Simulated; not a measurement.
# Charge state +1 of V_I in CaI2 (P-3m1)

Aim: the structure, spin and electronic states of V_I in CaI2 (P-3m1) with charge +1. The model is a cell of 54 host atoms with 1 I taken out.

Main program and level: unnamed code; plane-wave PAW DFT, PBEsol and PBEsol with spin-orbit coupling; relaxation and single points of a defect supercell at fixed charge in a uniform background.

### 1. Starting point

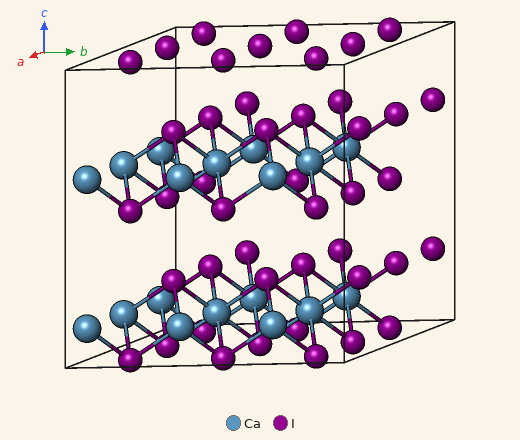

The cell as given, slightly off an axis (calcium blue, iodine purple). Bonds to atoms that aren't drawn are left out. Some periodic images of atoms are drawn too.

The cell holds 53 atoms: 18 Ca and 35 I. Cell: a = 13.280 Å, b = 13.280 Å, c = 14.289 Å, α = 90.0°, β = 90.0°, γ = 120.0°. It derives from CaI2 (space group P-3m1). Nearest the centre at fractional (0.556, 0.444, 0.376): Ca45 at 3.11 Å, Ca27 at 3.11 Å, Ca51 at 3.11 Å, I46 at 4.36 Å, I23 at 4.36 Å, I28 at 4.36 Å, I43 at 4.43 Å, I20 at 4.43 Å. The cell carries charge +1.

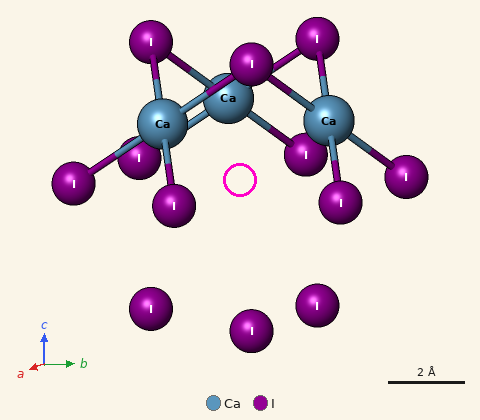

The atoms within 5 Å of the centre. A ring marks the centre wherever it is empty. Bonds to atoms that aren't drawn are left out.

Structure file:

```xyz
53
Lattice="13.2795 0.0000 0.0000 -6.6398 11.5004 0.0000 0.0000 0.0000 14.2886" Properties=species:S:1:pos:R:3 pbc="T T T"
Ca    0.0000    0.0000    0.0000
I     0.0000    2.5556    1.7655
I     2.2133    1.2778    5.3788
Ca    0.0000    0.0000    7.1443
I     0.0000    2.5556    8.9098
I     2.2133    1.2778   12.5231
Ca   -2.2133    3.8335    0.0000
I    -2.2133    6.3891    1.7655
I     0.0000    5.1113    5.3788
Ca   -2.2133    3.8335    7.1443
I    -2.2133    6.3891    8.9098
I     0.0000    5.1113   12.5231
Ca   -4.4265    7.6669    0.0000
I    -4.4265   10.2226    1.7655
I    -2.2133    8.9448    5.3788
Ca   -4.4265    7.6669    7.1443
I    -4.4265   10.2226    8.9098
I    -2.2133    8.9448   12.5231
Ca    4.4265    0.0000    0.0000
I     4.4265    2.5556    1.7655
I     6.6398    1.2778    5.3788
Ca    4.4265    0.0000    7.1443
I     4.4265    2.5556    8.9098
I     6.6398    1.2778   12.5231
Ca    2.2133    3.8335    0.0000
I     2.2133    6.3891    1.7655
Ca    2.2133    3.8335    7.1443
I     2.2133    6.3891    8.9098
I     4.4265    5.1113   12.5231
Ca    0.0000    7.6669    0.0000
I     0.0000   10.2226    1.7655
I     2.2133    8.9448    5.3788
Ca    0.0000    7.6669    7.1443
I     0.0000   10.2226    8.9098
I     2.2133    8.9448   12.5231
Ca    8.8530    0.0000    0.0000
I     8.8530    2.5556    1.7655
I    11.0663    1.2778    5.3788
Ca    8.8530    0.0000    7.1443
I     8.8530    2.5556    8.9098
I    11.0663    1.2778   12.5231
Ca    6.6398    3.8335    0.0000
I     6.6398    6.3891    1.7655
I     8.8530    5.1113    5.3788
Ca    6.6398    3.8335    7.1443
I     6.6398    6.3891    8.9098
I     8.8530    5.1113   12.5231
Ca    4.4265    7.6669    0.0000
I     4.4265   10.2226    1.7655
I     6.6398    8.9448    5.3788
Ca    4.4265    7.6669    7.1443
I     4.4265   10.2226    8.9098
I     6.6398    8.9448   12.5231
```

The host's dielectric constants go in as inputs: (3.92, 3.92, 3.49) for the electrons alone, (6.75, 6.75, 4.08) with the ions, from a response run on this crystal (DFPT, PBEsol) at that run's own cell.

The cell's shortest repeat is 13.3 Å.

### 2. Relaxing the atoms, PBEsol

Random displacements of about 0.05 Å break the site symmetry at the start, so that the relaxation can reach a distorted minimum if there is one. Forces are taken at the zone centre alone. The cell holds 1 electron fewer than the neutral one, with a uniform background that keeps it neutral on the whole.

qp1.relax/input.yaml

```yaml
crystal:
  lattice:
    - [4.42650972, 3.0e-08, 0.0]
    - [-2.21325488, 3.83346985, 0.0]
    - [0.0, 0.0, 7.14429217]
  atoms:
    - { symbol: Ca, position: [0.0, 0.0, 0.0] }
    - { symbol: I, position: [0.333333, 0.666667, 0.24712] }
    - { symbol: I, position: [0.666667, 0.333333, 0.75288] }
  supercell: [3, 3, 2]
  defects: [{ vacancy: 26 }]
total_charge: 1
basis:
  ecutwfc: 420
  xc_grid: 2
hamiltonian:
  xc: pbesol
  pseudopotentials: { kind: paw, paw: { folder: soft_1 }, xc_functional: pbe }
kpoints:
  mp_grid: { grid: [1, 1, 1] }
scf:
  occupations: { method: fixed }
  max_iter: 60
output:
  forces: true
  charged_corrections:
    epsilon: [3.92, 3.92, 3.49]
    static_epsilon: [6.75, 6.75, 4.08]
    defect_position: [0.555556, 0.444444, 0.37644]
relax:
  f_tol: 0.02
  max_steps: 60
  random_displacement: { amplitude: 0.05, seed: 8527 }
checkpoint:
  write: "../qp1.relax.run"
  compress: false
  write_wavefunctions: true
  write_every: 100000
```

Launch:

```console
$ dft run input.yaml --threads 5 --pin off --max-ram 65945MiB --backend cuda --events-out ev --progress --plain --runs-dir out
```

Numbers of over 12 decimals in the logs are rounded to 6 here.

Log:

```text
[... repeated set-up lines and file paths are left out, and long positions are rounded to six places ...]
Engine: dft, x86_64-unknown-linux-gnu
Pseudopotentials: kind: paw
Pseudopotential: Ca, paw, valence charge 10, recommended cutoff 420 eV (normal), soft_1/Ca.paw
Pseudopotential: I, paw, valence charge 17, recommended cutoff 420 eV (normal), soft_1/I.paw
Functional definition: PBEsol
  exchange = pbesol_x
  correlation = pbesol_c
device memory: the entry about to start is reckoned to put 4.8 GiB on a device that reports 22.4 GiB free
GPU FFT provider: cuFFT
GPU libraries: cuBLAS 13.8.2, cuFFT 12.4.0, cuSOLVER 12.3.4
Crystal: 53 atoms, lattice volume = 2182.153 Å³
Basis set: ecut = 420 eV, 42707 PW (Γ), exchange–correlation on 180×180×192 points (8 copies of the dense FFT grid, shifted against one another)
Bands: 465, of which v1, the nominal top of the filled ones, is band 387 counted from 1 (386 counted from 0)
Symmetry: 1 space group operations
k-points: 1
Non-local potential: Ca, projectors of the file, l = 0: 3, l = 1: 2, l = 2: 2
Non-local potential: I, projectors of the file, l = 0: 2, l = 1: 2, l = 2: 2, l = 3: 1
PAW form: soft (Blöchl's): semilocal exchange-correlation on the pseudo side does not see the compensation charge
PAW frozen core: Ca, regenerated for the run's functional, and the local potential with it (the file was generated under x = pbe(κ = 0.804, μ = 0.219515), c = pbe(β = 0.066725))
PAW frozen core: I, regenerated for the run's functional, and the local potential with it (the file was generated under x = pbe(κ = 0.804, μ = 0.219515), c = pbe(β = 0.066725))
PAW one-centre angular grid: Ca, 110 points (default); XC on 64 Gauss nodes
PAW one-centre angular grid: I, 590 points (default); XC on 64 Gauss nodes
Initial density: superposition of atomic densities (chi_scale 0.1, normalization cell), built separately for each of the 2 bonded fragments (scf.initial_density.interfragment_charge_transfer: auto; true builds it for the cell as a whole; [...]
Initial wavefunctions: pseudopotential atomic-orbital guess
GPU buffer pool allocated for 777600 grid points (all kernels)
GPU transforms: local potential and band sums: pruned to the plane-wave sphere, on 90×90×96
Functional: x = pbesol(κ = 0.804, μ = 0.123457), c = pbesol(β = 0.046)
SCF iter   1: F=—  HF=-292594.673011 eV  |F-HF|=—  |Δ(HF+E_count)|=         —  Δρ=7.81e-2  dr2=4.91e2  ethr=3.10e-3  ⟨swp⟩=11.0  Hψ=1610  notcnv=0  defer=76
preconditioner: auto → Resta (q_TF=auto, 2.295 Å⁻¹)  ε∞=4.3  [insulator: Δε(μ)=0.410 eV  Ē_g=7.329 eV  n_scr=442 (ndim 8)  ℏωp=13.3 eV  f_vac=0.098  ε∞_Penn≈4.3]
SCF iter   2: F=—  HF=-292511.154661 eV  |F-HF|=—  |Δ(HF+E_count)|=    8.35e1  Δρ=1.34e-2  dr2=6.58e0  ethr=3.10e-3  ⟨swp⟩=8.0  Hψ=1685  notcnv=0  defer=76
SCF iter   3: F=—  HF=-292510.642789 eV  |F-HF|=—  |Δ(HF+E_count)|=   5.12e-1  Δρ=7.62e-3  dr2=2.34e0  ethr=8.50e-4  ⟨swp⟩=5.0  Hψ=727  notcnv=0  defer=76
SCF iter   4: F=—  HF=-292510.459953 eV  |F-HF|=—  |Δ(HF+E_count)|=   1.83e-1  Δρ=1.62e-3  dr2=1.92e-1  ethr=3.03e-4  ⟨swp⟩=4.0  Hψ=599  notcnv=0  defer=78
SCF iter   5: F=—  HF=-292510.484241 eV  |F-HF|=—  |Δ(HF+E_count)|=   2.43e-2  Δρ=6.13e-4  dr2=2.65e-2  ethr=2.48e-5  ⟨swp⟩=12.0  Hψ=735  notcnv=0  defer=76
SCF iter   6: F=—  HF=-292510.503274 eV  |F-HF|=—  |Δ(HF+E_count)|=   1.90e-2  Δρ=2.13e-4  dr2=3.51e-3  ethr=3.42e-6  ⟨swp⟩=4.0  Hψ=717  notcnv=0  defer=76
SCF iter   7: F=—  HF=-292510.512639 eV  |F-HF|=—  |Δ(HF+E_count)|=   9.37e-3  Δρ=7.98e-5  dr2=4.31e-4  ethr=4.54e-7  ⟨swp⟩=5.0  Hψ=715  notcnv=0  defer=76
SCF iter   8: F=—  HF=-292510.514218 eV  |F-HF|=—  |Δ(HF+E_count)|=   1.58e-3  Δρ=3.82e-5  dr2=1.03e-4  ethr=5.57e-8  ⟨swp⟩=4.0  Hψ=953  notcnv=0  defer=76
SCF iter   9: F=—  HF=-292510.514546 eV  |F-HF|=—  |Δ(HF+E_count)|=   3.28e-4  Δρ=1.37e-5  dr2=1.21e-5  ethr=1.33e-8  ⟨swp⟩=4.0  Hψ=879  notcnv=0  defer=76
SCF iter  10: F=-292510.514584 eV  HF=-292510.514582 eV  |F-HF|=2.11e-6  |Δ(HF+E_count)|=   3.59e-5  Δρ=4.31e-6  dr2=8.18e-7  ethr=1.29e-9  ⟨swp⟩=5.0  Hψ=1451  notcnv=0
SCF 1 converged in 10 iterations: F = -292510.514584 eV  dr2 = 8.18e-7
  greatest PAW one-centre occupation: 0.999 electrons in one spin orbital (limit 2), on the I atom at site 27 (counted from 0), in its partial waves of l = 2
relax step   1: F+E_penalty+E_count = -292510.51458437 eV  Δ(F+E_penalty+E_count) = +0.000e0 eV  max|allowed force component| = 9.531e-1 eV/Å  Δτ_max = 0.0000 Å  (10 SCF iters, dr2 threshold 1.00e-5 eV, accepted)
[... the SCF cycles and remarks between the steps are left out from here to the last step ...]
relax step   2: F+E_penalty+E_count = -292511.13988519 eV  Δ(F+E_penalty+E_count) = -6.253e-1 eV  max|allowed force component| = 2.398e-1 eV/Å  Δτ_max = 0.1946 Å  (6 SCF iters, dr2 threshold 5.68e-5 eV, accepted)
relax step   3: F+E_penalty+E_count = -292511.26385517 eV  Δ(F+E_penalty+E_count) = -1.240e-1 eV  max|allowed force component| = 6.188e-2 eV/Å  Δτ_max = 0.1257 Å  (7 SCF iters, dr2 threshold 3.59e-6 eV, accepted)
relax step   4: F+E_penalty+E_count = -292511.27030135 eV  Δ(F+E_penalty+E_count) = -6.446e-3 eV  max|allowed force component| = 4.168e-2 eV/Å  Δτ_max = 0.0646 Å  (8 SCF iters, accepted)
SCF iter   1: F=—  HF=-292511.270784 eV  |F-HF|=—  |Δ(HF+E_count)|=         —  Δρ=4.71e-4  dr2=6.92e-3  ethr=1.08e-5  ⟨swp⟩=7.0  Hψ=965  notcnv=0  defer=76
SCF iter   2: F=—  HF=-292511.268933 eV  |F-HF|=—  |Δ(HF+E_count)|=   1.85e-3  Δρ=1.99e-4  dr2=1.02e-3  ethr=8.95e-7  ⟨swp⟩=2.0  Hψ=713  notcnv=0  defer=75
SCF iter   3: F=—  HF=-292511.268913 eV  |F-HF|=—  |Δ(HF+E_count)|=   1.99e-5  Δρ=5.17e-5  dr2=6.01e-5  ethr=1.32e-7  ⟨swp⟩=2.0  Hψ=586  notcnv=0  defer=75
SCF iter   4: F=—  HF=-292511.271539 eV  |F-HF|=—  |Δ(HF+E_count)|=   2.63e-3  Δρ=8.60e-6  dr2=2.72e-6  ethr=7.77e-9  ⟨swp⟩=2.0  Hψ=604  notcnv=0  defer=72
SCF iter   5: F=—  HF=-292511.271540 eV  |F-HF|=—  |Δ(HF+E_count)|=   1.08e-6  Δρ=3.05e-6  dr2=4.24e-7  ethr=3.52e-10  ⟨swp⟩=2.0  Hψ=606  notcnv=0  defer=72
SCF iter   6: F=-292511.271540 eV  HF=-292511.271540 eV  |F-HF|=2.81e-8  |Δ(HF+E_count)|=   3.20e-7  Δρ=8.26e-7  dr2=4.46e-8  ethr=1.29e-11  ⟨swp⟩=5.0  Hψ=1443  notcnv=0
SCF 5 converged in 6 iterations: F = -292511.271540 eV  dr2 = 4.46e-8
relax step   5: F+E_penalty+E_count = -292511.27154014 eV  Δ(F+E_penalty+E_count) = -1.239e-3 eV  max|allowed force component| = 1.239e-2 eV/Å  Δτ_max = 0.0145 Å  (6 SCF iters, accepted)
NSCF: frozen V_eff on 1 k-points
the search or the solves at the SCF's close may have found levels that the self-consistency loop had missed (the run counts none). By its estimate they hold under 1e-12 electrons; where the run keeps them, the occupations were computed again with them
the band table was solved once a step of the walk had ended and its energy, with any forces and stress, was formed, with the checks that follow a solve (2809 applications of the Hamiltonian). They found nothing against the state; [...]
SCF converged after 6 iterations
Free energy (F): -292511.271540 eV
Harris-Foulkes:  -292511.271540 eV  (|F-HF|=2.81e-8)
Internal energy: -292511.271540 eV  (E = F + TS)
E sigma→0 (E₀):  -292511.271540 eV
Fermi energy:    3.914582 eV
--- Per-component energies (eV) ---
  E_band       = -16862.213775
  E_kinetic    = 10150.016478
  E_local      = -99622.225986  (includes V_loc(G=0)·N_el)
  E_nonlocal   = 5786.819098
  E_hartree    = 43211.523906
  E_xc         = -6023.608351
  E_vxc        = -6716.505949  (∫ρ·V_xc dr)
  E_paw        = -179855.568233  (= ΣΔE_a)
  E_vpaw       = -12883.273890  (= ΣTr[D̂ρ^β])
  E_aug_tail   = -0.087245  (compensation charges beyond the density's cutoff)
  E_ewald      = -66174.704265
  E_core_change = 16.563056  (= ΣΔE_core)
  E_smearing   = -0.000000  (= −TS)
  E_closure    = 0.000000  (closes the sum)
  E_deformation_potential = 10.963427  (in the stress; not in F)
  Σ components = -292511.271540   (vs F -292511.271540, Δ=0.00e0)
--- Forces (eV/Å), atoms counted from 1 ---
  atom   1  Ca    -0.00024529    -0.00015660    -0.00439585
  atom   2  I     -0.00071207    -0.00084881     0.00193555
  [... 17 atoms left out ...]
  atom  20  I      0.00003320    -0.00092104     0.00135122
  [... 2 atoms left out ...]
  atom  23  I     -0.00032040    -0.00130192    -0.00282561
  [... 2 atoms left out ...]
  atom  26  I     -0.00048486    -0.00014330     0.00178977
  atom  27  Ca    -0.00451350    -0.00325747     0.01205846
  atom  28  I     -0.00117298     0.00071175    -0.00297405
  [... 14 atoms left out ...]
  atom  43  I      0.00032042     0.00021980     0.00157891
  atom  44  I     -0.00024828     0.00060826    -0.00176782
  atom  45  Ca     0.00403367    -0.00112738     0.01078174
  atom  46  I      0.00097536     0.00064607    -0.00258422
  [... 4 atoms left out ...]
  atom  51  Ca    -0.00094754     0.00523407     0.01239551
  [... 2 atoms left out ...]
  max |Σ_I F_I| component: 5.06e-5 eV/Å
--- Charged-cell corrections in eV (Makov–Payne, q = +1.000 e, ε = [6.750, 6.750, 4.080]) ---
  F (periodic)     = -292511.271540  (uncorrected; the corrections below are reported, never added to it)
  E_corr1          = +0.262354  (monopole, q²α_M/2ε̄L, of the cell on which ε is isotropic)
  F Makov-Payne    = -292511.009186  (F + E_corr1; no measured alignment; for a localised charge, not one spread in a band: unchecked)
  no potential alignment in this run, which stands beside a crystal: run the host's input off dft write-host-input, and read the two finished runs by dft place-levels (neither reads a slab, a wire or a sheet, whose cell leaves a vacuum)
--- Band table (eV) ---
  k-point 0: bands = ["-39.7866", "-39.7864", "-39.7861", "-39.7846", [... 457 left out ...] "9.5925", "9.6375", "9.6376", "9.6643"]
--- Relaxed structure (5 steps of the walk, 5 accepted, 0 SCFs on fresh bases) ---
  F+E_penalty+E_count = -292511.27154014 eV   max|allowed force component| = 1.239e-2 eV/Å
  atoms:
    - { symbol: Ca, position: [0.000271, 0.000180, 0.000479] }
    - { symbol: I, position: [0.111737, 0.222902, 0.123234] }
    [... 17 atoms left out ...]
    - { symbol: I, position: [0.444797, 0.223112, 0.123066] }
    [... 2 atoms left out ...]
    - { symbol: I, position: [0.447915, 0.229346, 0.615139] }
    [... 2 atoms left out ...]
    - { symbol: I, position: [0.444780, 0.555698, 0.122989] }
    - { symbol: Ca, position: [0.309008, 0.320938, 0.510333] }
    - { symbol: I, position: [0.447967, 0.551450, 0.615084] }
    [... 14 atoms left out ...]
    - { symbol: I, position: [0.777379, 0.555649, 0.123022] }
    - { symbol: I, position: [0.884646, 0.441227, 0.376444] }
    - { symbol: Ca, position: [0.678368, 0.320847, 0.510308] }
    - { symbol: I, position: [0.769988, 0.551409, 0.615008] }
    [... 4 atoms left out ...]
    - { symbol: Ca, position: [0.678410, 0.690291, 0.510185] }
    [... 2 atoms left out ...]
```

Run time: 9.8 s. Hardware: 1 × NVIDIA H100 80GB HBM3 with 5 threads of AMD EPYC 7R13 (Zen 3), shared host; peak memory 1.7 GiB; 14 s of CPU time.

The steps of the relaxation:

```tsv
step	energy less that of the first step (eV)	largest force component (eV/Å)
1	0.0000	0.9531
2	-0.6253	0.2398
3	-0.7493	0.0619
4	-0.7557	0.0417
5	-0.7570	0.0124
```

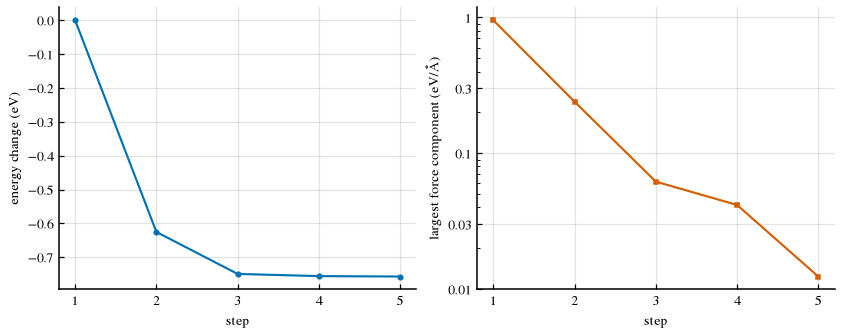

Energy and largest force along the relaxation.

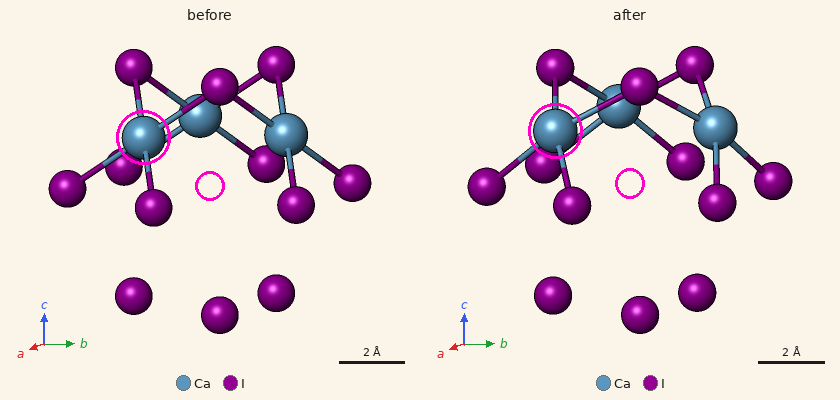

Before and after: the atoms that start within 5 Å of the centre. Ca45, which moves most, is ringed if it is among them. A ring with no atom in it marks the empty centre. Bonds to atoms that aren't drawn are left out.

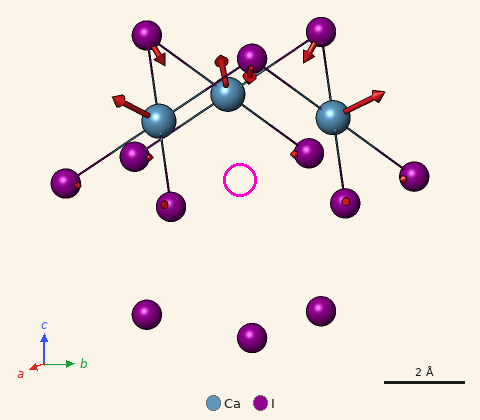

Displacements in the relaxation from the typed sites near the centre, exaggerated; the longest in the cell stands for 0.32 Å. A ring marks the centre wherever it is empty. Bonds to atoms that aren't drawn are left out.

The atoms that moved most (Å, from the sites as typed, ahead of the random displacement):

```tsv
atom	dx	dy	dz	length
Ca45	0.240	-0.143	0.146	0.315
Ca27	-0.240	-0.142	0.146	0.315
Ca51	0.000	0.272	0.144	0.308
I5	-0.125	-0.077	0.110	0.183
I40	0.125	-0.079	0.108	0.183
I52	-0.001	0.140	0.107	0.176
I46	-0.075	-0.047	-0.123	0.152
I28	0.075	-0.047	-0.122	0.151
```

The largest force component ends at 0.0124 eV/Å, within the tolerance of 0.02 eV/Å. The energy fell by 0.76 eV, counted from the randomly displaced start.

Neighbours of the ideal centre at the end:

```tsv
atom	distance (Å)
Ca51	3.413
Ca45	3.419
Ca27	3.420
I46	4.207
I28	4.209
I23	4.213
I32	4.388
I50	4.388
I44	4.392
I9	4.394
I21	4.395
I3	4.397
I20	4.426
I43	4.429
I26	4.431
```

(Part 1 of 2 ends here.)

[Logs are printed without paths, hosts, clocks, repeated set-up lines and the standing remarks that a program may print on its own settings, such as how far it seeks lower states.]

[Hosts, paths, dates, database ids (printed as entryN), source tags and the programs' standing remarks are cut or masked in the printed files.]

[A defect's name tells the site on which it was built; relaxed atoms can leave that site.]

[For some hosts the program warned that the k-mesh of the response run may be too coarse for force constants and the static dielectric constant; such warnings are not shown here.]
